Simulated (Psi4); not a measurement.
**wB97M-V/def2-TZVPP run of CH3F (fluoromethane)**

What is the energy change on altering one bond length of CH3F (fluoromethane) at wB97M-V/def2-TZVPP? 

Program for the calculation: Psi4 1.11.

1 further run of the same task is left out (set aside as unsound or not needed).

**Experimental background.**

From NIST CCCBDB, for the gas: dipole moment 1.85 D.

How close the calculation comes is told below.

### 1 The molecule

CH3F has 5 atoms, charge 0, and is taken as a singlet. As SMILES, `CF`. Geometry: relaxed at PBE0-D4/def2-TZVP.

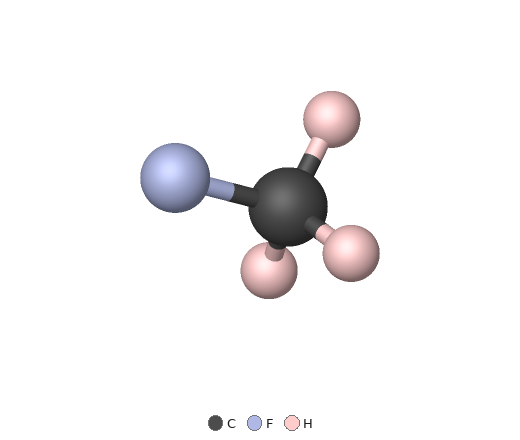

The structure, seen from a chosen angle (carbon dark grey, fluorine light blue, hydrogen pink).

### 2 The energy at wB97M-V/def2-TZVPP

File ch3f.xyz:

```xyz
5
CH3F
C     -0.050700     0.032900     0.007800
F      1.094100    -0.710500    -0.168600
H     -0.918700    -0.626900    -0.058000
H     -0.104800     0.796000    -0.772000
H     -0.019800     0.508500     0.990700
```

File calc.py:

```python
import psi4

psi4.set_memory('1600 MB')
psi4.set_num_threads(1)
psi4.set_output_file('ch3f.out', False)

with open('ch3f.xyz') as f:
    atoms = ''.join(f.readlines()[2:])
m = psi4.geometry('0 1\n' + atoms + 'symmetry c1')

psi4.set_options({
    'puream': True,
    'e_convergence': 1e-09,
    'd_convergence': 1e-08,
    'scf_type': 'pk',
    'dft_radial_points': 99,
    'dft_spherical_points': 590,
})

e, wfn = psi4.energy('wb97m-v/def2-TZVPP', return_wfn=True)
print('E =', round(e, 9))
```

On the command line:

```console
$ python calc.py
```

ch3f.out:

```text
[...]
  Running in c1 symmetry.
[...]
  Nuclear repulsion =   37.451250055602642
[...]
  Multiplicity = 1
[...]
  Nalpha       = 9
  Nbeta        = 9
[...]
    Number of basis functions: 104
[...]
   @RKS iter   1:  -139.69263473269388   -4.69851e-01   3.37801e-03 ADIIS/DIIS
[...]
   @RKS iter  10:  -139.74753227252737   -1.16529e-12   1.62546e-09 DIIS
[...]
    Orbital Energies [Eh]
    ---------------------
    Doubly Occupied:
       1A    -24.881765     2A    -10.412013     3A     -1.324328
       4A     -0.820198     5A     -0.596221     6A     -0.593881
       7A     -0.593865     8A     -0.450995     9A     -0.450981
[...]
  @RKS Final Energy:  -139.74753227252737
   => Energetics <=
    Nuclear Repulsion Energy =             37.4512500556026424
    One-Electron Energy =                -266.5747679046660323
    Two-Electron Energy =                 101.4600243595651676
    DFT Exchange-Correlation Energy =     -12.1588143742994443
    Empirical Dispersion Energy =           0.0000000000000000
    VV10 Nonlocal Energy =                  0.0747755912702736
    Total Energy =                       -139.7475322725273656
[...]
 Multipole Moments:
 ------------------------------------------------------------------------------------
     Multipole            Electronic (a.u.)      Nuclear  (a.u.)        Total (a.u.)
 ------------------------------------------------------------------------------------
 L = 1.  Multiply by 2.5417464519 to convert [e a0] to [Debye]
 Dipole X            :          2.4767782           -3.0609235           -0.5841453
 Dipole Y            :         -1.6085287            1.9878344            0.3793057
 Dipole Z            :         -0.3816184            0.4716312            0.0900128
 Magnitude           :                                                    0.7022826
[...]
```

Standard output:

```text
E = -139.747532273
```

Wall time 88 s (1 thread of AMD EPYC 7R43 (Zen 3), shared host); peak memory 0.8 GiB.

### 3 The distorted shape at the same level

File job.json:

```json
{
  "schema_name": "qcschema_input",
  "schema_version": 1,
  "molecule": {
    "schema_name": "qcschema_molecule",
    "schema_version": 2,
    "symbols": ["C", "F", "H", "H", "H"],
    "geometry": [-0.06514075, -0.37041845, 0.45679594, 2.09821772, -1.77524085, 0.12344825, -1.70542303, -1.61725974, 0.33245196, -0.1980433, 1.504222, -1.45886857, -0.00674821, 0.5283353, 2.31420775],
    "molecular_charge": 0,
    "molecular_multiplicity": 1,
    "fix_symmetry": "c1",
    "fix_com": true,
    "fix_orientation": true
  },
  "driver": "energy",
  "model": {
    "method": "wb97m-v",
    "basis": "def2-TZVPP"
  },
  "keywords": {
    "puream": true,
    "e_convergence": 1e-09,
    "d_convergence": 1e-08,
    "scf_type": "pk",
    "dft_radial_points": 99,
    "dft_spherical_points": 590
  }
}
```

On the command line:

```console
$ psi4 --qcschema job.json -n 1 --memory 1600MB
```

stdout:

```text
[...]
  Running in c1 symmetry.
[...]
  Nuclear repulsion =   36.431437632319401
[...]
  Multiplicity = 1
[...]
  Nalpha       = 9
  Nbeta        = 9
[...]
    Number of basis functions: 104
[...]
   @RKS iter   1:  -139.65500260241831   -5.51401e-01   3.25257e-03 ADIIS/DIIS
[...]
   @RKS iter  10:  -139.70967419174690   -1.94120e-11   6.68435e-09 DIIS
[...]
    Orbital Energies [Eh]
    ---------------------
    Doubly Occupied:
       1A    -24.892061     2A    -10.442784     3A     -1.332360
       4A     -0.807347     5A     -0.602993     6A     -0.600443
       7A     -0.571278     8A     -0.457545     9A     -0.425210
[...]
  @RKS Final Energy:  -139.70967419174690
   => Energetics <=
    Nuclear Repulsion Energy =             36.4314376323194011
    One-Electron Energy =                -264.4892809890815784
    Two-Electron Energy =                 100.3554211684523523
    DFT Exchange-Correlation Energy =     -12.0819375487617364
    Empirical Dispersion Energy =           0.0000000000000000
    VV10 Nonlocal Energy =                  0.0746855453246755
    Total Energy =                       -139.7096741917468989
[...]
 Multipole Moments:
 ------------------------------------------------------------------------------------
     Multipole            Electronic (a.u.)      Nuclear  (a.u.)        Total (a.u.)
 ------------------------------------------------------------------------------------
 L = 1.  Multiply by 2.5417464519 to convert [e a0] to [Debye]
 Dipole X            :        -17.1380375           16.5829004           -0.5551371
 Dipole Y            :         18.0591814          -17.7843808            0.2748006
 Dipole Z            :         -4.8613025            5.0396010            0.1782985
 Magnitude           :                                                    0.6445796
[...]
```

The result, in JSON:

```text
{
 "driver": "energy",
 "model": {
  "method": "wb97m-v",
  "basis": "def2-TZVPP"
 },
 "success": true,
 "return_result": -139.7096741917469,
 "properties": {
  "calcinfo_nbasis": 104,
  "calcinfo_nmo": 104,
  "calcinfo_nalpha": 9,
  "calcinfo_nbeta": 9,
  "calcinfo_natom": 5,
  "nuclear_repulsion_energy": 36.4314376323194,
  "return_energy": -139.7096741917469,
  "scf_one_electron_energy": -264.4892809890816,
  "scf_two_electron_energy": 100.35542116845235,
  "scf_vv10_energy": 0.07468554532467547,
  "scf_xc_energy": -12.081937548761736,
  "scf_dipole_moment": [-0.5551370856931754, 0.2748005710470487, 0.17829850298436156],
  "scf_total_energy": -139.7096741917469,
  "scf_iterations": 10
 }
}
```

Run time: 1.7 min. Hardware: 1 thread of AMD EPYC 7R43 (Zen 3), shared host; peak memory 0.79 GiB.

### 4 Results

At wB97M-V/def2-TZVPP:

| quantity | value |
| --- | --- |
| first shape: total energy | -139.74753 Eh |
| first shape: dipole moment | 1.79 D |
| first shape: HOMO energy | -12.27 eV |
| first shape: LUMO energy | 3.14 eV |
| first shape: HOMO–LUMO gap | 15.42 eV |
| distorted shape: total energy | -139.70967 Eh |
| distorted shape: dipole moment | 1.64 D |
| distorted shape: HOMO energy | -11.57 eV |
| distorted shape: LUMO energy | 2.46 eV |
| distorted shape: HOMO–LUMO gap | 14.03 eV |
| energy change with the C1–H4 bond stretched from 1.092 to 1.420 Å | 1.030 eV |

With the C1–H4 bond stretched from 1.092 to 1.420 Å the energy rises by 1.03 eV (24 kcal/mol). The first shape isn't relaxed at this level, so the change isn't measured from a minimum. Experiment gives 1.85 D for the dipole moment (NIST CCCBDB), so the computed value is 0.06 D (4 %) too low.
